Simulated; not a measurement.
**Single-point calculation of GdAl3Pd2**

System: GdAl3Pd2 (6 atoms in the cell).
Method: DFT, PBE, dispersion d3bjatm, plane waves, PAW, spin-polarised.

The structure derives from an entry of the Crystallography Open Database. Figures and captions count atoms from 1; the log counts them from 0 in places.

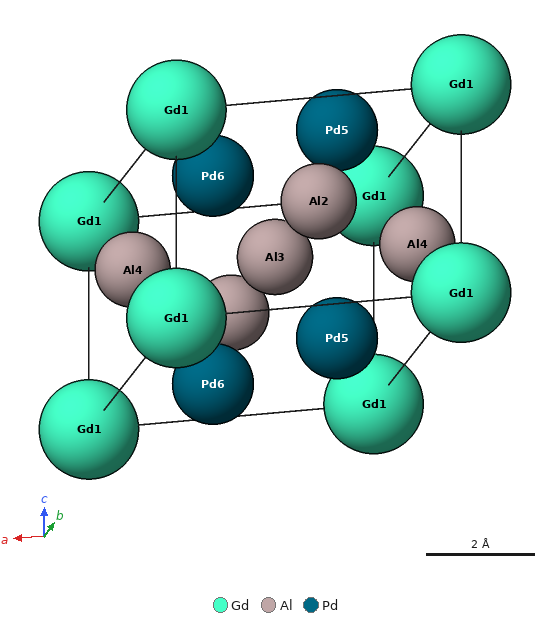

Figure 1. The structure as given in the input (spheres-only view of the cell of the calculation, seen at an oblique angle; atoms are numbered from 1 in the order of the input). An atom can appear more than once, as a periodic image.

## Summary

```csv
quantity,value
outcome,converged
space group (tolerance 0.01 Å),P6/mmm (191)
electrons treated,63
free energy,−24897.9823 eV
Fermi energy,12.814 eV
gap on the k-point mesh,none (metallic)
net moment of the cell,7.07 μB
integrated absolute moment,7.17 μB
pressure,−3.50 GPa
largest force (length of the vector),under 0.001 eV/Å
hardware,"8 threads of Intel Xeon @ 2.90GHz (Ice Lake), 64 GiB of memory available, shared host"
wall time,11 s (CPU time 77 s)
peak memory,0.84 GiB
```

## Remarks

Settings chosen away from the usual ones: hamiltonian.dispersion set to d3bjatm.

## Input
```yaml
crystal:
  lattice:
    - [5.4264672736, 0.0, 0.0]
    - [-2.7132336368, 4.6994585118, 0.0]
    - [0.0, 0.0, 4.2263320837]
  atoms:
    - { symbol: Gd, position: [0.0, 0.0, 0.0], spin: 7.69 }
    - { symbol: Al, position: [0.5, 0.0, 0.5] }
    - { symbol: Al, position: [0.5, 0.5, 0.5] }
    - { symbol: Al, position: [0.0, 0.5, 0.5] }
    - { symbol: Pd, position: [0.3333333333, 0.6666666667, 0.0] }
    - { symbol: Pd, position: [0.6666666667, 0.3333333333, 0.0] }
basis:
  ecutwfc: 420
kpoints:
  mp_grid: { grid: [9, 9, 8] }
hamiltonian:
  xc: pbe
  dispersion: d3bjatm
scf:
  occupations: { method: gaussian, width: 0.05 }
  lower_state_search: "off"
output:
  forces: true
  eigenvalues: true
  stress: true
magnetization:
  spin_polarized: true
```

Run as:
```bash
dft run input.yaml --threads 8 --pin off --max-ram 14336MiB --backend cpu --events-out ev --progress --plain --runs-dir out
```

## What the program printed
```
Engine: dft, x86_64-unknown-linux-gnu
Pseudopotentials: kind: paw
Pseudopotential: Gd, paw, valence charge 18, recommended cutoff 420 eV (normal), Gd.paw
Pseudopotential: Al, paw, valence charge 3, recommended cutoff 420 eV (normal), Al.paw
Pseudopotential: Pd, paw, valence charge 18, recommended cutoff 420 eV (normal), Pd.paw
Functional definition: PBE
  parameter kappa = 0.804
  parameter beta = 0.06672455060314922
  exchange = pbe_x(kappa = kappa, mu = beta*pi^2/3)
  correlation = pbe_c(beta = beta)
Crystal: 6 atoms, lattice volume = 107.778 Å³
Basis set: ecut = 420 eV, 2073 PW (Γ), exchange–correlation on 80×80×60 points (8 copies of the dense FFT grid, shifted against one another)
Bands: 43, of which v1, the nominal top of the filled ones, is band 32 counted from 1 (31 counted from 0)
Symmetry: 24 space group operations
Space group: P6/mmm (ITA 191), of the structure as read, at distance tolerance 4.8e-5 Å
Magnetic group: BNS 191.233 (UNI 1463), of the structure as read, at distance tolerance 4.8e-5 Å
k-points: 60 of 648
Non-local potential: Gd, projectors of the file, l = 0: 3, l = 1: 2, l = 2: 2, l = 3: 3
Non-local potential: Al, projectors of the file, l = 0: 2, l = 1: 2, l = 2: 1
Non-local potential: Pd, projectors of the file, l = 0: 2, l = 1: 2, l = 2: 2, l = 3: 1
PAW form: soft (Blöchl's): semilocal exchange-correlation on the pseudo side does not see the compensation charge
PAW one-centre angular grid: Gd, 590 points (default); XC on 64 Gauss nodes
PAW one-centre angular grid: Al, 110 points (default); XC on 64 Gauss nodes
PAW one-centre angular grid: Pd, 590 points (default); XC on 64 Gauss nodes
Initial density: superposition of atomic densities (chi_scale 0.1, normalization cell, long waves kept (reshape's long-wave potential 0.00 eV rms))
Starting moments: Σ|m| = 7.69 μB on 1 of 6 sites
Initial wavefunctions: pseudopotential atomic-orbital guess
Functional: x = pbe(κ = 0.804, μ = 0.2195149727645171), c = pbe(β = 0.06672455060314922)
SCF iter   1: F=—  HF=-24954.531382 eV  |F-HF|=—  |Δ(HF+E_count)|=         —  Δρ=5.27e-1 (↑2.70e-1 ↓5.27e-1)  dr2=1.07e3  dr2_m=3.02e1  M=1.198 μB ∫|m|=1.872 μB  β_m=0.02  ethr=3.10e-3  ⟨swp⟩=7.0  Hψ=20606  notcnv=0
Mixer restart at iter 1: flushing history
preconditioner: auto → Kerker (q_TF=auto, 2.495 Å⁻¹)  [metal: Δε(μ)=0.002 eV  Ē_g=7.892 eV  σ=0.050 eV  W_gap=0.02  n_scr=26 (ndim 8)  ℏωp=23.2 eV  f_vac=0.000  D(μ)=5.99/eV (n_scr^D=58)]
spin=Collinear: Kerker preconditioning applied to the charge; magnetization (m = ρ↑ − ρ↓) channel mixes plain (no charge-response kernel on spin).
SCF iter   2: F=—  HF=-24933.599743 eV  |F-HF|=—  |Δ(HF+E_count)|=    2.09e1  Δρ=4.99e-1 (↑2.48e-1 ↓4.99e-1)  dr2=9.13e2  dr2_m=2.83e1  M=1.106 μB ∫|m|=1.621 μB  β_m=0.03  ethr=3.10e-3  ⟨swp⟩=2.7  Hψ=10066  notcnv=0  defer=515
Mixer restart at iter 2: flushing history
SCF iter   3: F=—  HF=-24915.879117 eV  |F-HF|=—  |Δ(HF+E_count)|=    1.77e1  Δρ=4.30e-1 (↑2.20e-1 ↓4.30e-1)  dr2=6.98e2  dr2_m=2.04e1  M=1.670 μB ∫|m|=1.812 μB  β_m=0.03  ethr=3.10e-3  ⟨swp⟩=2.7  Hψ=10135  notcnv=0  defer=497
Mixer restart at iter 3: flushing history
SCF iter   4: F=—  HF=-24907.457466 eV  |F-HF|=—  |Δ(HF+E_count)|=    8.42e0  Δρ=1.82e-1 (↑1.53e-1 ↓1.82e-1)  dr2=9.63e1  dr2_m=1.56e1  M=7.297 μB ∫|m|=7.740 μB  β_m=0.11  ethr=3.10e-3  ⟨swp⟩=3.2  Hψ=10225  notcnv=0  defer=493
Mixer restart at iter 4: flushing history
SCF iter   5: F=—  HF=-24905.101669 eV  |F-HF|=—  |Δ(HF+E_count)|=    2.36e0  Δρ=1.66e-1 (↑1.35e-1 ↓1.66e-1)  dr2=7.39e1  dr2_m=1.30e1  M=7.198 μB ∫|m|=7.621 μB  β_m=0.16  ethr=3.10e-3  ⟨swp⟩=2.3  Hψ=7082  notcnv=0  defer=428
Mixer restart at iter 5: flushing history
SCF iter   6: F=—  HF=-24902.483046 eV  |F-HF|=—  |Δ(HF+E_count)|=    2.62e0  Δρ=1.45e-1 (↑1.14e-1 ↓1.45e-1)  dr2=5.27e1  dr2_m=9.98e0  M=7.141 μB ∫|m|=7.568 μB  β_m=0.23  ethr=3.10e-3  ⟨swp⟩=2.2  Hψ=7304  notcnv=0  defer=428
Mixer restart at iter 6: flushing history
SCF iter   7: F=—  HF=-24899.743202 eV  |F-HF|=—  |Δ(HF+E_count)|=    2.74e0  Δρ=1.18e-1 (↑9.01e-2 ↓1.18e-1)  dr2=3.33e1  dr2_m=6.52e0  M=7.053 μB ∫|m|=7.479 μB  β_m=0.35  ethr=3.10e-3  ⟨swp⟩=2.5  Hψ=8958  notcnv=0  defer=453
Mixer restart at iter 7: flushing history
SCF iter   8: F=—  HF=-24897.069461 eV  |F-HF|=—  |Δ(HF+E_count)|=    2.67e0  Δρ=8.20e-2 (↑6.10e-2 ↓8.20e-2)  dr2=1.67e1  dr2_m=3.03e0  M=6.944 μB ∫|m|=7.344 μB  β_m=0.62  ethr=3.10e-3  ⟨swp⟩=2.3  Hψ=8027  notcnv=0  defer=453
Mixer restart at iter 8: flushing history
SCF iter   9: F=—  HF=-24895.141275 eV  |F-HF|=—  |Δ(HF+E_count)|=    1.93e0  Δρ=4.03e-2 (↑2.90e-2 ↓4.03e-2)  dr2=5.24e0  dr2_m=5.64e-1  M=6.853 μB ∫|m|=7.176 μB  β_m=0.30  ethr=3.10e-3  ⟨swp⟩=2.4  Hψ=9497  notcnv=0  defer=480
Mixer restart at iter 9: flushing history
spin-set hold released at iteration 9 (site moments contracting): the magnetisation degrees of freedom join the quasi-Newton model from the next iteration; the mixer history was flushed
SCF iter  10: F=—  HF=-24896.299647 eV  |F-HF|=—  |Δ(HF+E_count)|=    1.16e0  Δρ=3.25e-2 (↑1.99e-2 ↓3.25e-2)  dr2=1.04e0  dr2_m=4.68e-1  M=7.011 μB ∫|m|=7.203 μB  β_m=0.65  ethr=3.10e-3  ⟨swp⟩=2.1  Hψ=8001  notcnv=0  defer=480
SCF iter  11: F=—  HF=-24898.619144 eV  |F-HF|=—  |Δ(HF+E_count)|=    2.32e0  Δρ=3.28e-2 (↑2.65e-2 ↓3.28e-2)  dr2=5.19e0  dr2_m=8.55e-2  M=6.788 μB ∫|m|=6.981 μB  β_m=0.55  ethr=1.65e-3  ⟨swp⟩=2.8  Hψ=11155  notcnv=0  defer=489
SCF iter  12: F=—  HF=-24898.107004 eV  |F-HF|=—  |Δ(HF+E_count)|=   5.12e-1  Δρ=1.15e-2 (↑6.37e-3 ↓1.15e-2)  dr2=3.45e-1  dr2_m=7.42e-3  M=7.086 μB ∫|m|=7.231 μB  β_m=0.45  ethr=1.65e-3  ⟨swp⟩=3.6  Hψ=11366  notcnv=0  defer=441
SCF iter  13: F=—  HF=-24898.005435 eV  |F-HF|=—  |Δ(HF+E_count)|=   1.02e-1  Δρ=6.56e-3 (↑2.17e-3 ↓6.56e-3)  dr2=8.88e-2  dr2_m=5.31e-3  M=7.081 μB ∫|m|=7.214 μB  β_m=0.73  ethr=5.48e-4  ⟨swp⟩=2.8  Hψ=9525  notcnv=0  defer=436
SCF iter  14: F=—  HF=-24897.993680 eV  |F-HF|=—  |Δ(HF+E_count)|=   1.18e-2  Δρ=1.12e-2 (↑9.97e-4 ↓1.12e-2)  dr2=1.33e-1  dr2_m=3.01e-2  M=7.029 μB ∫|m|=7.113 μB  β_m=0.61  ethr=1.41e-4  ⟨swp⟩=3.2  Hψ=9347  notcnv=0  defer=438  recentre
SCF iter  15: F=—  HF=-24897.985316 eV  |F-HF|=—  |Δ(HF+E_count)|=   8.36e-3  Δρ=2.26e-3 (↑7.79e-4 ↓2.26e-3)  dr2=1.15e-2  dr2_m=6.64e-4  M=7.073 μB ∫|m|=7.188 μB  β_m=0.74  ethr=1.41e-4  ⟨swp⟩=2.9  Hψ=9670  notcnv=0  defer=440
SCF iter  16: F=—  HF=-24897.982356 eV  |F-HF|=—  |Δ(HF+E_count)|=   2.96e-3  Δρ=6.89e-4 (↑1.73e-4 ↓6.89e-4)  dr2=8.04e-4  dr2_m=1.21e-4  M=7.066 μB ∫|m|=7.166 μB  β_m=0.85  ethr=1.83e-5  ⟨swp⟩=2.0  Hψ=8061  notcnv=0  defer=440
SCF iter  17: F=—  HF=-24897.982321 eV  |F-HF|=—  |Δ(HF+E_count)|=   3.55e-5  Δρ=5.22e-4 (↑8.84e-5 ↓5.22e-4)  dr2=4.24e-4  dr2_m=7.16e-5  M=7.066 μB ∫|m|=7.164 μB  β_m=0.73  ethr=1.28e-6  ⟨swp⟩=1.2  Hψ=4961  notcnv=0  defer=440
SCF iter  18: F=—  HF=-24897.982254 eV  |F-HF|=—  |Δ(HF+E_count)|=   6.69e-5  Δρ=2.23e-4 (↑3.16e-5 ↓2.23e-4)  dr2=7.55e-5  dr2_m=1.24e-5  M=7.067 μB ∫|m|=7.164 μB  β_m=0.72  ethr=6.74e-7  ⟨swp⟩=1.6  Hψ=5545  notcnv=0  defer=440
SCF iter  19: F=—  HF=-24897.982261 eV  |F-HF|=—  |Δ(HF+E_count)|=   7.64e-6  Δρ=3.03e-5 (↑5.21e-6 ↓3.03e-5)  dr2=1.32e-6  dr2_m=2.42e-7  M=7.067 μB ∫|m|=7.165 μB  β_m=0.86  ethr=1.20e-7  ⟨swp⟩=1.7  Hψ=6473  notcnv=0  defer=440
iter 20 met the thresholds in force, and the SCF goes on: an eigenvalue changes by 1.44 meV, over its tolerance of 0.50 meV (output.eigenvalues, Limitations)
SCF iter  20: F=-24897.982261 eV  HF=-24897.982261 eV  |F-HF|=6.78e-8  |Δ(HF+E_count)|=   1.09e-7  Δρ=5.45e-6 (↑2.69e-6 ↓5.45e-6)  dr2=7.89e-8  dr2_m=5.23e-9  M=7.067 μB ∫|m|=7.165 μB  β_m=0.93  ethr=1.59e-10  ⟨swp⟩=11.2  Hψ=26286  notcnv=0
iter 21 met the thresholds in force, and the SCF goes on: an eigenvalue changes by 0.60 meV, over its tolerance of 0.50 meV (output.eigenvalues, Limitations)
SCF iter  21: F=-24897.982261 eV  HF=-24897.982261 eV  |F-HF|=1.01e-8  |Δ(HF+E_count)|=   8.96e-9  Δρ=2.05e-6 (↑7.03e-7 ↓2.05e-6)  dr2=8.48e-9  dr2_m=8.99e-10  M=7.067 μB ∫|m|=7.166 μB  β_m=1.00  ethr=1.25e-10  ⟨swp⟩=2.0  Hψ=15586  notcnv=0
Mixer restart at iter 21: flushing history
SCF iter  22: F=-24897.982261 eV  HF=-24897.982261 eV  |F-HF|=2.64e-7  |Δ(HF+E_count)|=   4.04e-8  Δρ=7.52e-6 (↑4.11e-6 ↓7.52e-6)  dr2=2.35e-7  dr2_m=4.27e-9  M=7.067 μB ∫|m|=7.165 μB  β_m=1.00  ethr=1.35e-11  ⟨swp⟩=2.6  Hψ=8905  notcnv=0  κ⁻¹=1.0e0(r=1)
SCF iter  23: F=-24897.982261 eV  HF=-24897.982261 eV  |F-HF|=1.70e-9  |Δ(HF+E_count)|=   4.18e-8  Δρ=4.70e-7 (↑4.70e-7 ↓4.39e-7)  dr2=1.60e-9  dr2_m=2.09e-12  M=7.067 μB ∫|m|=7.166 μB  ethr=1.35e-11  ⟨swp⟩=2.0  Hψ=16855  notcnv=0
SCF 1 converged in 23 iterations: F = -24897.982261 eV  dr2 = 1.60e-9
  greatest PAW one-centre occupation: 0.999 electrons in one spin orbital (limit 2), on the Pd atom at site 5 (counted from 0), in its partial waves of l = 0
```

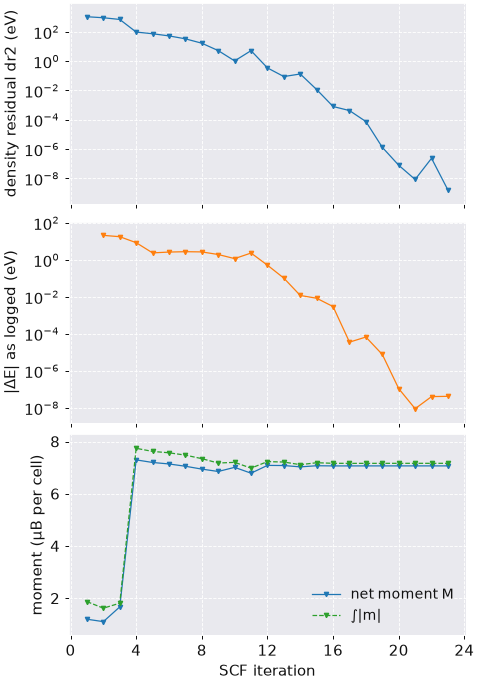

Figure 2. Convergence of the self-consistent field: density residual dr2, size of the energy change and magnetic moment against the SCF iteration. The residual falls unevenly and jumps up by a factor of two or more 2 times on the way down. The net moment goes from 1.2 to 7.1 μB per cell.

```
SCF converged after 23 iterations
an eigenvalue changed by more than its tolerance at an iteration that met the thresholds in force, so the SCF went on 2 times, its first undamped step at iteration 21: the last check found none over its tolerance
Magnetization: 7.0673 μB (35.0336 up, 27.9664 down)
Absolute magnetization: 7.1662 μB (∫|ρ↑−ρ↓|, with the PAW one-centre terms)
Spin contamination: 0.0256 ħ² per cell (⟨S²⟩ above its minimum at these occupations)
Per-site moments (μB) at R_I (Å): [(6.989004369955313, 1.2923510907370912), (-0.007318146096451763, 1.085067089034205), (-0.007318146096450613, 1.0850670890342053), (-0.007318146096449446, 1.0850670890342051), (-0.006158372437269377, 1.085067089034205), (-0.006158372437269139, 1.0850670890342051)]
Free energy (F): -24897.982261 eV
Harris-Foulkes:  -24897.982261 eV  (|F-HF|=1.70e-9)
Internal energy: -24897.980223 eV  (E = F + TS)
E sigma→0 (E₀):  -24897.981242 eV
Entropy (-TS):   -0.002038 eV (-0.340 meV/atom)
Fermi energy:    12.813980 eV
--- Per-component energies (eV) ---
  E_band       = -498.500366
  E_kinetic    = 1501.793829
  E_local      = -7904.340532  (includes V_loc(G=0)·N_el)
  E_nonlocal   = 750.442922
  E_hartree    = 3346.982459
  E_xc         = -692.873381
  E_vxc        = -767.118932  (∫ρ·V_xc dr)
  E_paw        = -15351.444178  (= ΣΔE_a)
  E_vpaw       = -773.238778  (= ΣTr[D̂ρ^β])
  E_aug_tail   = 0.000413  (compensation charges beyond the density's cutoff)
  E_ewald      = -6546.056967
  E_disp       = -2.484787  (pairwise vdW)
  E_smearing   = -0.002038  (= −TS)
  E_closure    = 0.000000  (closes the sum)
  Σ components = -24897.982261   (vs F -24897.982261, Δ=0.00e0)
--- Forces (eV/Å), atoms counted from 1 ---
  atom   1  Gd     0.00000000    -0.00000000     0.00000000
  atom   2  Al     0.00000000    -0.00000000     0.00000000
  atom   3  Al    -0.00000000     0.00000000     0.00000000
  atom   4  Al     0.00000000     0.00000000     0.00000000
  atom   5  Pd    -0.00000000    -0.00000000     0.00000000
  atom   6  Pd    -0.00000000     0.00000000     0.00000000
  max |Σ_I F_I| component: 3.70e-17 eV/Å
--- Stress (GPa, compression-positive) ---
       -3.490055       0.000000       0.000000
        0.000000      -3.490055       0.000000
        0.000000       0.000000      -3.532511
  P = ⅓ Tr σ = -3.5042 GPa (-35.042 kbar)
--- Band table (eV; the first three rows and the last of 120) ---
  k-point 0 ↑: bands = ["-72.0441", "-72.0399", "-37.9094", "-37.9028", "-37.7208", "-37.7208", "-37.6861", "-37.6861", "-32.1316", "-9.5293", "-9.5293", "-9.5250", "3.4700", "7.2094", "8.2518", "8.2518", "8.3184", "8.3184", "8.3293", "8.3396", "8.3471", "8.3613", "8.7820", "8.7820", "8.8571", "8.8571", "9.3995", "9.3995", "9.5739", "9.5739", "10.6142", "10.6142", "11.9839", "12.0857", "12.4614", "12.5731", "12.5731", "15.1442", "15.1442", "16.1694", "16.5789", "16.5789", "17.6426"]
  k-point 1 ↑: bands = ["-72.0441", "-72.0399", "-37.9096", "-37.9029", "-37.7208", "-37.7208", "-37.6861", "-37.6861", "-32.1313", "-9.5370", "-9.5280", "-9.5280", "3.6182", "7.3706", "8.1641", "8.1641", "8.2863", "8.3205", "8.3205", "8.3474", "8.3595", "8.3614", "8.5857", "8.5857", "9.0762", "9.0762", "9.2621", "9.2621", "9.6490", "9.6490", "10.7997", "10.7997", "11.0047", "12.2811", "12.5223", "12.5223", "12.7080", "15.3731", "15.3731", "16.3182", "16.3182", "16.7865", "16.8958"]
  k-point 2 ↑: bands = ["-72.0441", "-72.0399", "-37.9102", "-37.9032", "-37.7207", "-37.7207", "-37.6861", "-37.6861", "-32.1305", "-9.5659", "-9.5248", "-9.5248", "4.0427", "7.8457", "7.9469", "7.9469", "8.1128", "8.3264", "8.3264", "8.3488", "8.3512", "8.3617", "8.4976", "8.4976", "9.0458", "9.0458", "9.2343", "9.2343", "9.7247", "9.7247", "9.8722", "11.2900", "11.2900", "11.6895", "12.4040", "12.4040", "13.4825", "15.6460", "15.6460", "15.8531", "16.0012", "16.0012", "17.6555"]
  k-point 59 ↓: bands = ["-72.0468", "-72.0468", "-37.9096", "-37.9096", "-37.7305", "-37.7097", "-37.7097", "-37.6891", "-29.0512", "-7.3827", "-7.2972", "-7.2972", "6.0885", "6.0885", "7.1667", "8.4867", "8.4867", "8.7528", "9.3277", "9.3277", "9.3393", "9.3393", "9.6541", "10.6320", "10.7731", "10.7731", "11.2159", "11.8194", "13.3717", "13.3717", "13.5470", "13.5797", "13.5797", "13.6129", "13.6591", "13.8378", "13.8378", "15.6911", "15.6911", "16.8874", "17.7244", "18.3040", "18.3040"]
```

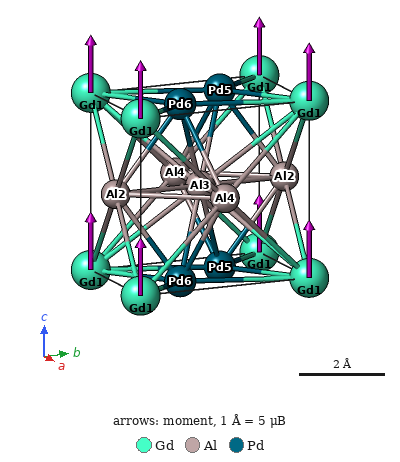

Figure 3. Magnetic moments of the sites as pink arrows (ball-and-stick view of the cell of the calculation, seen slightly off an axis; atoms are numbered from 1 in the order of the input); small moments hardly show. The run is collinear, so the axis drawn is arbitrary. Site moments: Gd1 (6.99 μB). They are counted near the atoms and needn't add up to the moment of the cell.

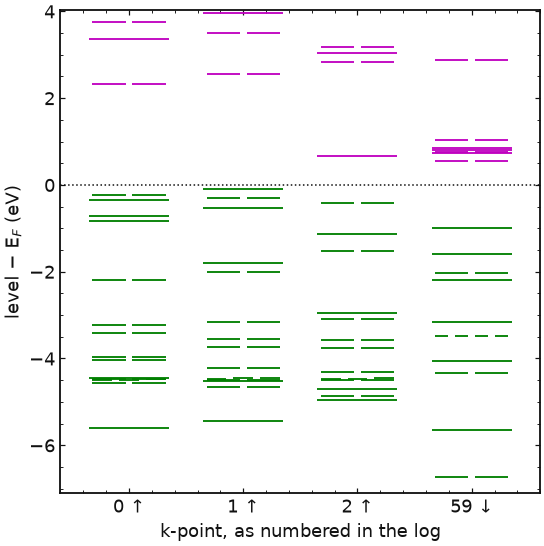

Figure 4. Kohn–Sham levels near the Fermi level (dotted) at the few k-points that the log prints; levels within 0.02 eV of each other stand side by side. The system is metallic on the full mesh.
